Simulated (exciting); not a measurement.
# A series of single points on HfGe

System: HfGe (Pm-3m, 2 atoms in the cell).
Method: Kohn-Sham DFT of a periodic cell, PBEsol, all-electron LAPW+lo, shipped species files, no spin polarisation (exciting sodium).

The 7 runs differ only in the geometry, by an even scaling of the cell at fixed fractional positions. The structure was made by swapping elements on the sites of another compound; it need not be a known phase.

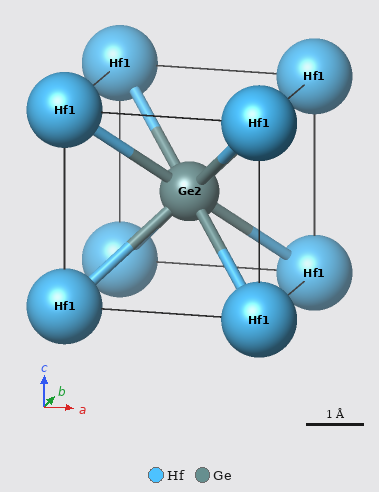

Figure 1. The structure of run 4 (ball-and-stick view of the cell of the calculation, seen slightly off an axis; atoms are numbered from 1 in the order of the input). An atom can appear more than once, as a periodic image.

## Input of run 4
```
<input>
  <title>HfGe</title>
  <structure speciespath="./" tshift="false">
    <crystal scale="1">
      <basevect>6.795019203235 0.000000000000 0.000000000000</basevect>
      <basevect>0.000000000000 6.795019203235 0.000000000000</basevect>
      <basevect>0.000000000000 0.000000000000 6.795019203235</basevect>
    </crystal>
    <species speciesfile="Hf.xml" rmt="2.3">
      <atom coord="0.000000000000 0.000000000000 0.000000000000"/>
    </species>
    <species speciesfile="Ge.xml" rmt="2">
      <atom coord="0.500000000000 0.500000000000 0.500000000000"/>
    </species>
  </structure>
  <groundstate do="fromscratch" ngridk="7 7 7" rgkmax="9" gmaxvr="14" lmaxapw="10" lmaxmat="10" lmaxvr="8" xctype="GGA_PBE_SOL" stype="Fermi Dirac" swidth="0.00183747" nempty="14" ValenceRelativity="iora*" epsengy="1e-05" epspot="1e-05" maxscl="60" tforce="true" outputlevel="normal"/>
  <properties>
    <chargedensityplot>
      <plot3d>
        <box grid="18 18 18">
          <origin coord="0 0 0"/>
          <point coord="1 0 0"/>
          <point coord="0 1 0"/>
          <point coord="0 0 1"/>
        </box>
      </plot3d>
    </chargedensityplot>
    <elfplot>
      <plot3d>
        <box grid="18 18 18">
          <origin coord="0 0 0"/>
          <point coord="1 0 0"/>
          <point coord="0 1 0"/>
          <point coord="0 0 1"/>
        </box>
      </plot3d>
    </elfplot>
    <exccplot>
      <plot3d>
        <box grid="18 18 18">
          <origin coord="0 0 0"/>
          <point coord="1 0 0"/>
          <point coord="0 1 0"/>
          <point coord="0 0 1"/>
        </box>
      </plot3d>
    </exccplot>
  </properties>
</input>
```

Command:
```bash
OMP_NUM_THREADS=1 exciting_smp
```

Run 2 has the same physical settings and fractional positions; its lattice vectors (Å) are:
```
   3.547172    0.000000    0.000000
   0.000000    3.547172    0.000000
   0.000000    0.000000    3.547172
```

## Results, with one run withheld

```csv
run,volume per atom (Å³),"free energy per atom, from the lowest run given (meV)"
1,21.851,0.00
2,22.316,?
3,22.781,100.17
4,23.246,153.85
5,23.711,209.42
6,24.176,266.81
7,24.641,325.55
```

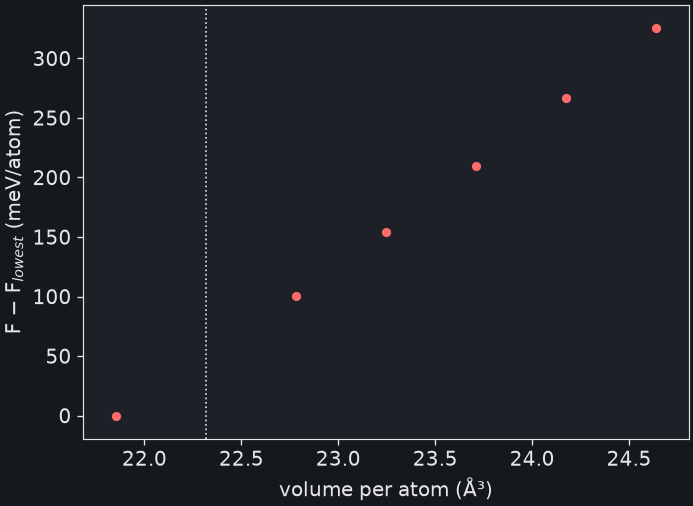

Figure 2. Free energy per atom of the runs given; the dotted line marks run 2.

Fit the runs given and predict run 2.

A cubic polynomial in V^(−2/3) (the Birch–Murnaghan form), fitted to the 6 runs given, misses them by at most 0.04 meV per atom. With x = V^(−2/3) − 0.12234 Å⁻², it reads F = 168.41 − 34015 x + 7.0613e+05 x² + 1.4697e+05 x³ (meV per atom). At run 2 it gives 48.78 meV per atom, and the run itself gives 48.76. The fit has no minimum inside this range.

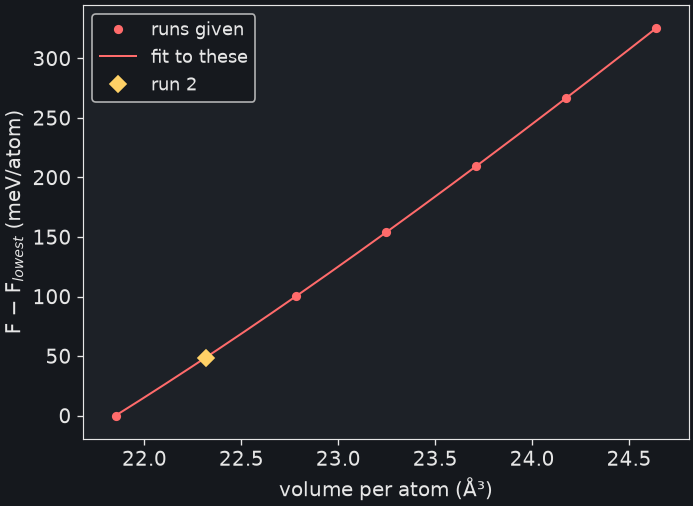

Figure 3. The fit and the withheld run.

## Some lines of the output (run 2)
```
[...]
 Fermi energy                               :         0.31064583
 DOS at Fermi energy (states/Ha/cell)       :        71.98027141
 Absolute change in total energy   (target) :  0.228368E-03  ( 0.100000E-04)
 Total energy                               :    -17190.86409037
 DOS at Fermi energy (states/Ha/cell)       :        71.98030221
 Absolute change in total energy   (target) :  0.146475E-04  ( 0.100000E-04)
 Total energy                               :    -17190.86408714
 DOS at Fermi energy (states/Ha/cell)       :        71.98029535
 Absolute change in total energy   (target) :  0.323073E-05  ( 0.100000E-04)
 Total energy                               :    -17190.86408696
 DOS at Fermi energy (states/Ha/cell)       :        71.98029494
 Absolute change in total energy   (target) :  0.183350E-06  ( 0.100000E-04)
 Total energy                               :    -17190.86408675
 DOS at Fermi energy (states/Ha/cell)       :        71.98029545
```

Notes: Spin–orbit coupling is left out, which matters for Hf.

Wall time of the runs with 2 atoms in the input: PBEsol equation of state (6 runs), 2.1 to 2.9 min each; PBEsol single point, 2.8 min. They ran on one thread of Arm Neoverse V1. The times give a sense of scale, and aren't a controlled comparison. The hosts were shared with other jobs, which can slow a run.
